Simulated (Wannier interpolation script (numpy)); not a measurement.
# Anomalous Hall conductivity of Fe from two sets of Wannier functions

Fe (space group Im3̄m, No. 229); a = 2.840 Å. One run (PBE with spin–orbit coupling in the unnamed code) was turned into two sets of Wannier functions: one by projecting on atomic orbitals, one whose spread was then minimised. The physics shouldn't depend on this choice, so the difference hints at the error of the interpolation and of the sums, which run over 126 × 126 × 126 and 84 × 84 × 84 points. Counted along the magnetisation, which points along a face diagonal of the cube, with Fermi occupations at 300 K.

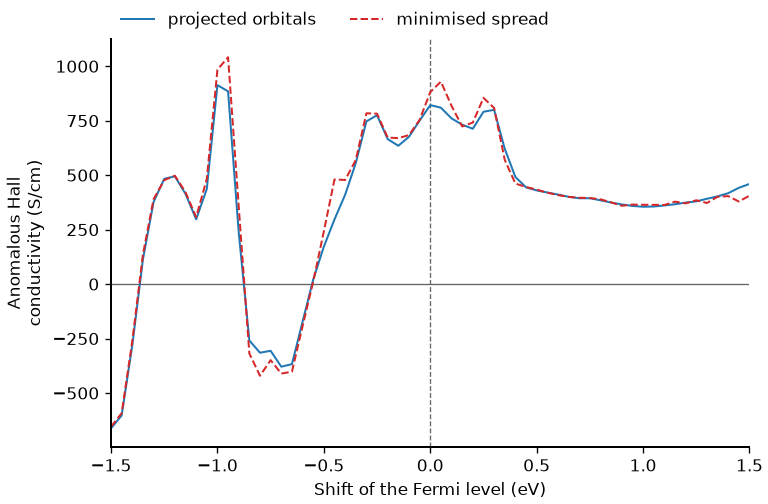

At the Fermi level the anomalous Hall conductivity is 822 with the projected orbitals and 881 S/cm with the minimised spread. Over the range shown the curves lie at most 184 S/cm apart, at −0.45 eV, or 18 % of the largest value. Impurity scattering (skew scattering, side jump) isn't included.

Values given without a source come from calculations.

What the underlying runs cost (Wannier interpolation script, PBE, spin-orbit, Fe, 1 atom, k-mesh 7×7×7, cutoff 980 eV), all on 4 threads of Arm Neoverse N1, shared host:

| run | wall time |
| --- | --- |
| sums over meshes up to 126×126×126 | 3 min |
| sums over meshes up to 42×42×42 | 24 s |

Each time is that of one step. Some steps read the files of earlier runs, which need not all be listed here.
